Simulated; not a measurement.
# Single-point calculation of HfRh$_{3}$H

HfRh$_{3}$H (Pm-3m, 5 atoms in the cell), computed with DFT, PBE, plane waves, PAW, no spin polarisation.

The structure derives from an entry of the Crystallography Open Database. Figures and captions count atoms from 1; the log counts them from 0 in places.

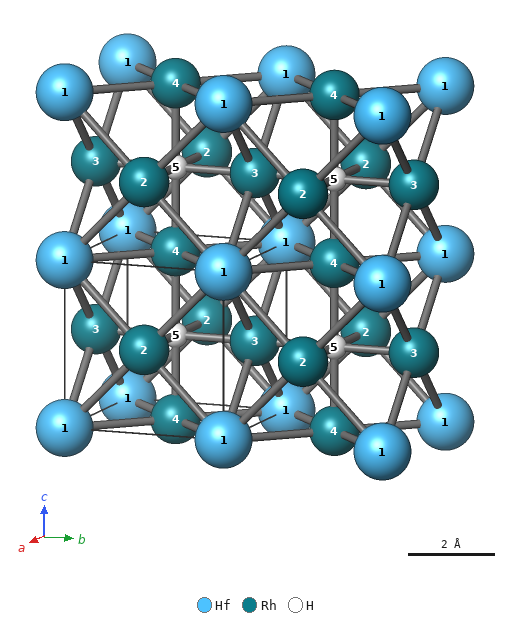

The input geometry (ball-and-stick view of the cell of the calculation, repeated 1 × 2 × 2, seen slightly off an axis; atoms are numbered from 1 in the order of the input). An atom can appear more than once, as a periodic image.

**Summary**

| quantity | value |
| --- | --- |
| outcome | converged |
| space group (tolerance 0.01 Å) | Pm-3m (221) |
| electrons treated | 78 |
| free energy | −34949.2157 eV |
| Fermi energy | 21.630 eV |
| gap on the k-point mesh | none (metallic) |
| pressure | −0.03 GPa |
| largest force (length of the vector) | under 0.001 eV/Å |
| hardware | 2 threads of Intel Xeon (Sapphire Rapids), 16 GiB of memory available, shared host |
| wall time | 6.2 s (CPU time 12 s) |
| peak memory | 0.63 GiB |

Settings chosen away from the usual ones: scf.convergence.dr2_threshold set to 0.0001; scf.algorithm set to direct_min. These settings are looser than, or depart from, a standard set-up, so the numbers are not reference values for this system. Notes on the run: the SCF threshold is loose for the printed forces; the SCF threshold is looser than advised for the printed stress. Spin–orbit coupling is left out, which matters for Hf.

**Input**
```yaml
crystal:
  lattice:
    - [3.9880589057, 0.0, 0.0]
    - [0.0, 3.9880589057, 0.0]
    - [0.0, 0.0, 3.9880589057]
  atoms:
    - { symbol: Hf, position: [1.0, 1.0, 1.0] }
    - { symbol: Rh, position: [0.0, 0.5, 0.5] }
    - { symbol: Rh, position: [0.5, 0.0, 0.5] }
    - { symbol: Rh, position: [0.5, 0.5, 1.0] }
    - { symbol: H, position: [0.5, 0.5, 0.5] }
basis:
  ecutwfc: 420
kpoints:
  mp_grid: { grid: [8, 8, 8] }
hamiltonian:
  xc: pbe
scf:
  occupations: { method: gaussian, width: 0.1 }
  convergence: { dr2_threshold: 0.0001 }
  algorithm: direct_min
output:
  forces: true
  eigenvalues: true
  stress: true
```

Command:
```bash
dft run input.yaml --threads 2 --pin off --max-ram 5120MiB --backend cpu --events-out ev --progress --plain --runs-dir out
```

**The program's output**
```
Warning: scf.convergence.dr2_threshold = 1e-4 eV is looser than this run's default, which is 1e-7 eV or tighter. The error in the forces grows as the threshold's square root, so leave the key out unless less accurate forces are enough
Warning: output.stress: scf.convergence.dr2_threshold = 1e-4 eV is looser than the 5e-10 eV advised for a printed stress (1e-10 eV for each atom of the cell: 5). What an SCF threshold leaves in a stress goes as its square root, and in the free energy as the threshold itself, and one threshold admits the most on a small cell: of the crystals measured, under no hybrid functional and no lock of the moments, on runs that ended without the residual-converged pass, on stresses that held no estimate of that error, the worst erred by over 100 MPa in a component at 1e-7 eV an atom and by under 5 at 1e-10. Set scf.convergence.dr2_threshold to 5e-10 eV or tighter. The threshold is an SCF's pass mark: one that does not reach it within its budget of iterations ends unconverged, or closes short of it on a stop that the run arms, and scf.convergence.dr2_threshold's page says what that costs each kind of run
Engine: dft, x86_64-unknown-linux-gnu
Pseudopotentials: kind: paw
Pseudopotential: Hf, paw, valence charge 26, recommended cutoff 420 eV (normal), Hf.paw
Pseudopotential: Rh, paw, valence charge 17, recommended cutoff 420 eV (normal), Rh.paw
Pseudopotential: H, paw, valence charge 1, recommended cutoff 420 eV (normal), H.paw
Functional definition: PBE
  parameter kappa = 0.804
  parameter beta = 0.06672455060314922
  exchange = pbe_x(kappa = kappa, mu = beta*pi^2/3)
  correlation = pbe_c(beta = beta)
Crystal: 5 atoms, lattice volume = 63.429 Å³
Basis set: ecut = 420 eV, 1237 PW (Γ), exchange–correlation on 54×54×54 points (8 copies of the dense FFT grid, shifted against one another)
Bands: 47, of which v1, the nominal top of the filled ones, is band 39 counted from 1 (38 counted from 0)
Symmetry: 48 space group operations
Space group: Pm-3m (ITA 221), of the structure as read, at distance tolerance 4.0e-5 Å
k-points: 35 of 512
Non-local potential: Hf, projectors of the file, l = 0: 3, l = 1: 2, l = 2: 2, l = 3: 3
Non-local potential: Rh, projectors of the file, l = 0: 3, l = 1: 2, l = 2: 2, l = 3: 1
Non-local potential: H, projectors of the file, l = 0: 2, l = 1: 1
PAW form: soft (Blöchl's): semilocal exchange-correlation on the pseudo side does not see the compensation charge
PAW one-centre angular grid: Hf, 590 points (default); XC on 64 Gauss nodes
PAW one-centre angular grid: Rh, 590 points (default); XC on 64 Gauss nodes
PAW one-centre angular grid: H, 110 points (default); XC on 64 Gauss nodes
Initial density: superposition of atomic densities (neutral atoms: chi_scale 0, normalization atom), corrected by the library's trained network
Initial wavefunctions: pseudopotential atomic-orbital guess
Functional: x = pbe(κ = 0.804, μ = 0.2195149727645171), c = pbe(β = 0.06672455060314922)
SCF iter   1: F=—  HF=-34949.214988 eV  |F-HF|=—  |Δ(HF+E_count)|=         —  Δρ=6.06e-3  dr2=8.89e-3  ethr=1.77e-3  ⟨swp⟩=5.9  Hψ=6269  notcnv=0
preconditioner: auto → Kerker (q_TF=auto, 2.824 Å⁻¹)  [metal: Δε(μ)=0.072 eV  Ē_g=11.837 eV  σ=0.100 eV  W_gap=0.36  n_scr=26 (ndim 8)  ℏωp=33.6 eV  f_vac=0.000  D(μ)=1.67/eV (n_scr^D=6)]
SCF iter   2: F=—  HF=-34949.216070 eV  |F-HF|=—  |Δ(HF+E_count)|=   1.08e-3  Δρ=1.35e-3  dr2=1.09e-3  ethr=1.14e-5  ⟨swp⟩=3.4  Hψ=4055  notcnv=0
SCF iter   3: F=—  HF=-34949.215735 eV  |F-HF|=—  |Δ(HF+E_count)|=   3.34e-4  Δρ=3.87e-4  dr2=2.22e-4  ethr=1.40e-6  ⟨swp⟩=3.4  Hψ=3622  notcnv=0
iter 4 solved again at ethr=2.49e-8 eV; its pass at ethr=2.85e-7 eV (dr2=1.94e-5 eV) is discarded
SCF iter   4: F=-34949.215662 eV  HF=-34949.215686 eV  |F-HF|=2.36e-5  |Δ(HF+E_count)|=   4.96e-5  Δρ=1.75e-4  dr2=1.87e-5  ethr=2.49e-8  ⟨swp⟩=3.0  Hψ=6494  notcnv=0
SCF 1 converged in 4 iterations: F = -34949.215662 eV  dr2 = 1.87e-5
  Residual-converged pass: ⟨swp⟩=2.9  Hψ=3102  notcnv=0  max |occ|·‖R‖ = 2.1e-4 eV (tolerance 2.1e-4 eV)  dr2=1.97e-5  dr2_onsite=1.03e-5  max |Δocc| = 2.2e-8
  greatest PAW one-centre occupation: 1.000 electrons in one spin orbital (limit 2), on the Rh atom at site 1 (counted from 0), in its partial waves of l = 0
```

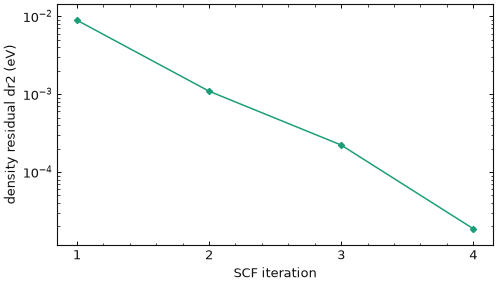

Convergence of the self-consistent field: density residual dr2 against the SCF iteration. The residual falls at every step.

```
SCF converged after 4 iterations
Stability not checked: this state was not tested for a lower state beside it, because a direct minimisation reached the state, and no test of it is asked (direct_minimisation; see scf.lower_state_search)
Free energy (F): -34949.215662 eV
Harris-Foulkes:  -34949.215686 eV  (|F-HF|=2.36e-5)
Internal energy: -34949.207224 eV  (E = F + TS)
E sigma→0 (E₀):  -34949.211443 eV
Entropy (-TS):   -0.008438 eV (-1.688 meV/atom)
Fermi energy:    21.629638 eV
--- Per-component energies (eV) ---
  E_band       = -180.749158
  E_kinetic    = 2161.870711
  E_local      = -9648.406056  (includes V_loc(G=0)·N_el)
  E_nonlocal   = -177.564692
  E_hartree    = 3997.102576
  E_xc         = -977.272052
  E_vxc        = -1116.875251  (∫ρ·V_xc dr)
  E_paw        = -17690.609727  (= ΣΔE_a)
  E_vpaw       = 605.566408  (= ΣTr[D̂ρ^β])
  E_aug_tail   = 0.002123  (compensation charges beyond the density's cutoff)
  E_ewald      = -12614.330107
  E_smearing   = -0.008438  (= −TS)
  E_closure    = 0.000000  (closes the sum)
  Σ components = -34949.215662   (vs F -34949.215662, Δ=0.00e0)
--- Forces (eV/Å), atoms counted from 1 ---
  atom   1  Hf     0.00000000     0.00000000     0.00000000
  atom   2  Rh     0.00000000    -0.00000000    -0.00000000
  atom   3  Rh     0.00000000    -0.00000000     0.00000000
  atom   4  Rh     0.00000000    -0.00000000     0.00000000
  atom   5  H      0.00000000    -0.00000000    -0.00000000
  max |Σ_I F_I| component: 1.35e-28 eV/Å
--- Stress (GPa, compression-positive) ---
       -0.028927      -0.000000       0.000000
        0.000000      -0.028927       0.000000
       -0.000000       0.000000      -0.028927
  P = ⅓ Tr σ = -0.0289 GPa (-0.289 kbar)
--- Band table (eV; the first three rows and the last of 35) ---
  k-point 0: bands = ["-56.6881", "-56.6254", "-56.6254", "-40.1680", "-24.7554", "-24.7554", "-24.7554", "-24.4981", "-24.4981", "-24.4981", "-24.4311", "-24.4311", "-24.4311", "-8.8241", "-8.8241", "-8.8241", "9.8910", "9.8910", "9.8910", "9.8950", "9.8950", "9.8950", "9.8989", "12.0039", "14.9384", "16.4021", "16.4021", "16.7715", "16.7715", "16.7715", "19.4890", "19.4890", "19.4890", "20.9798", "20.9798", "22.0441", "22.3630", "22.3630", "22.3630", "24.5075", "24.5075", "24.5075", "25.3409", "25.3409", "27.1001", "27.1001", "27.1001"]
  k-point 1: bands = ["-56.6860", "-56.6275", "-56.6254", "-40.1680", "-24.7491", "-24.7491", "-24.7447", "-24.5002", "-24.5002", "-24.4988", "-24.4429", "-24.4353", "-24.4353", "-8.8335", "-8.8257", "-8.8257", "9.8898", "9.8907", "9.8907", "9.8931", "9.8950", "9.8950", "9.8983", "12.1529", "15.0988", "16.5188", "16.5493", "16.8491", "16.8929", "16.8929", "19.3741", "19.5648", "19.5648", "20.8257", "20.9970", "21.8063", "21.8063", "21.9064", "22.3635", "23.4460", "24.5935", "24.5935", "25.2020", "25.5623", "27.0626", "27.3211", "27.3211"]
  k-point 2: bands = ["-56.6801", "-56.6334", "-56.6254", "-40.1680", "-24.7325", "-24.7325", "-24.7146", "-24.5072", "-24.5072", "-24.5002", "-24.4758", "-24.4449", "-24.4449", "-8.8560", "-8.8296", "-8.8296", "9.8870", "9.8888", "9.8898", "9.8898", "9.8950", "9.8950", "9.8966", "12.5504", "15.5391", "16.8171", "16.9569", "17.0705", "17.2511", "17.2511", "19.0637", "19.7400", "19.7400", "20.4095", "20.8089", "20.8089", "21.0162", "21.5264", "21.8219", "22.3645", "24.2190", "24.2190", "24.8733", "25.3372", "26.9796", "28.2515", "28.2515"]
  k-point 34: bands = ["-56.6460", "-56.6460", "-56.6460", "-40.1664", "-24.9182", "-24.6645", "-24.6645", "-24.6645", "-24.5036", "-24.5036", "-24.3914", "-24.3914", "-24.3914", "-8.8509", "-8.8509", "-8.8509", "9.8909", "9.8909", "9.8909", "9.8945", "9.8945", "9.8945", "9.8951", "16.2831", "16.2831", "16.2831", "16.3216", "16.3735", "18.9298", "18.9298", "18.9298", "19.2120", "19.2120", "19.2120", "19.9498", "19.9498", "22.0372", "22.0372", "22.0372", "22.7041", "22.7041", "22.7041", "24.5826", "24.5826", "24.5826", "26.4305", "26.4305"]
```
